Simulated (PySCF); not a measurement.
# C3H6 (propene) at revPBE/cc-pVDZ

What is the vertical singlet–triplet gap of C3H6 (propene) at revPBE/cc-pVDZ? Input form: a Python script.

Program for the calculation: PySCF 2.14.0.

1 further run of the same task is left out (set aside as unsound or not needed). Runs told in other sessions of the task aren't counted.

**What was measured.**

NIST CCCBDB quotes, for the gas: dipole moment 0.36 D.

The results are compared with them further down.

### 1 The structure to begin with

The species is C3H6 (9 atoms), meant as a singlet with charge 0. As SMILES, `C=CC`. The shape is that of a PBE0-D4/def2-TZVP optimisation.

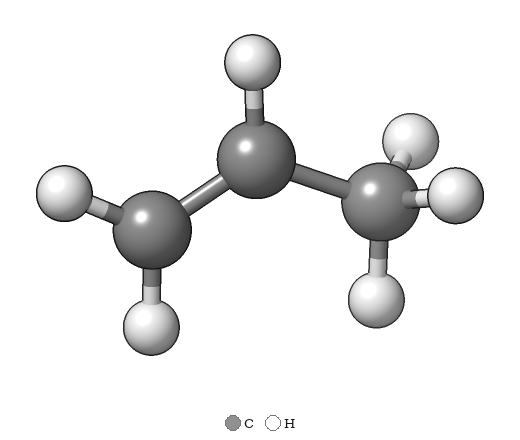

The structure, seen from a chosen angle (carbon grey, hydrogen white).

### 2 A single-point energy at revPBE/cc-pVDZ

run.py

```python
# C=CC
from pyscf import gto, dft

mol = gto.Mole()
mol.atom = '''
C   -1.129400   0.554100  -0.580200
C    0.157600   0.266300  -0.447400
C    0.744900  -0.543600   0.656400
H   -1.864800   0.202700   0.137400
H   -1.495500   1.149800  -1.408200
H    0.857000   0.641500  -1.192300
H    1.261600  -1.425300   0.264300
H    1.490400   0.033400   1.212800
H   -0.021900  -0.879100   1.357300
'''
mol.spin = 0
mol.basis = 'cc-pvdz'
mol.max_memory = 1860
mol.verbose = 3
mol.charge = 0
mol.build()

mf = dft.RKS(mol)
mf.xc = 'revpbe'
mf.conv_tol = 1e-10
mf.grids.level = 5
mf.kernel()
if not mf.converged:
    mf = mf.newton().run(mf.mo_coeff, mf.mo_occ)

etot = mf.e_tot
print(f'total energy: {etot:.8f} hartree')
```

Started as:

```console
$ OMP_NUM_THREADS=1 python run.py
```

Output:

```text
converged SCF energy = -117.871820256618
total energy: -117.87182026 hartree
```

Wall time 7.5 s (1 thread of Intel Xeon 6975P-C (Granite Rapids), shared host); peak memory 0.36 GiB.

### 3 The triplet

job.py

```python
from pyscf import gto, dft

mol = gto.M(
    atom='''
C       -1.129400       0.554100      -0.580200
C        0.157600       0.266300      -0.447400
C        0.744900      -0.543600       0.656400
H       -1.864800       0.202700       0.137400
H       -1.495500       1.149800      -1.408200
H        0.857000       0.641500      -1.192300
H        1.261600      -1.425300       0.264300
H        1.490400       0.033400       1.212800
H       -0.021900      -0.879100       1.357300
''',
    basis='cc-pvdz',
    spin=2,
    verbose=3,
    max_memory=1860,
)

mf = dft.UKS(mol)
mf.xc = 'revpbe'
mf.grids.level = 5
mf.conv_tol = 1e-10
mf.kernel()
if not mf.converged:
    mf = mf.newton().run(mf.mo_coeff, mf.mo_occ)

etot = mf.e_tot
print('Final energy', etot)
```

Started as:

```console
$ OMP_NUM_THREADS=1 python job.py
```

Output:

```text
WARN: HOMO -0.0897532833439971 >= LUMO -0.310589456146734

WARN: HOMO 0.0247391805535981 >= LUMO -0.0993999051805408

WARN: HOMO -0.0532402019293823 >= LUMO -0.177694139178872

WARN: HOMO -0.0540070252608502 >= LUMO -0.173368432577327

WARN: HOMO -0.055668092222231 >= LUMO -0.173383917120106

WARN: HOMO -0.0550902414044425 >= LUMO -0.172565962811149

WARN: HOMO -0.0552595891801988 >= LUMO -0.1726848750401

WARN: HOMO -0.0552452434776924 >= LUMO -0.172631266650302

WARN: HOMO -0.0552478574883315 >= LUMO -0.172638195923266

WARN: HOMO -0.0552472639030919 >= LUMO -0.172638539674997

WARN: HOMO -0.0552467691493885 >= LUMO -0.172638327237579

WARN: HOMO -0.0552471449079079 >= LUMO -0.172638608620818

converged SCF energy = -117.70494463388  <S^2> = 2.0065419  2S+1 = 3.0043581
Final energy -117.70494463387972
```

It took 13 s on 1 thread of Intel Xeon 6975P-C (Granite Rapids), shared host; peak memory 0.37 GiB.

### 4 Outcome

Level: revPBE/cc-pVDZ.

```
                                        quantity          value
                           singlet: total energy  -117.87182 Eh
                          singlet: dipole moment         0.43 D
                            singlet: HOMO energy       -6.02 eV
                            singlet: LUMO energy       -0.23 eV
                          singlet: HOMO–LUMO gap        5.79 eV
                           triplet: total energy  -117.70494 Eh
                          triplet: dipole moment         0.36 D
     triplet: HOMO energy (highest over α and β)       -1.50 eV
                                   triplet: ⟨S²⟩          2.007
vertical energy of the triplet above the singlet       4.541 eV
```

At this shape the triplet lies 4.54 eV (105 kcal/mol) above the singlet. Mulliken charges (singlet) run from -0.14 on C2 to +0.03 on H7; they depend strongly on the basis. At revPBE/cc-pVDZ: Experiment gives 0.36 D for the dipole moment (NIST CCCBDB), so the computed value is 0.07 D (19 %) too high. Mulliken charges (triplet) run from -0.16 on C2 to +0.04 on H7; they depend strongly on the basis.
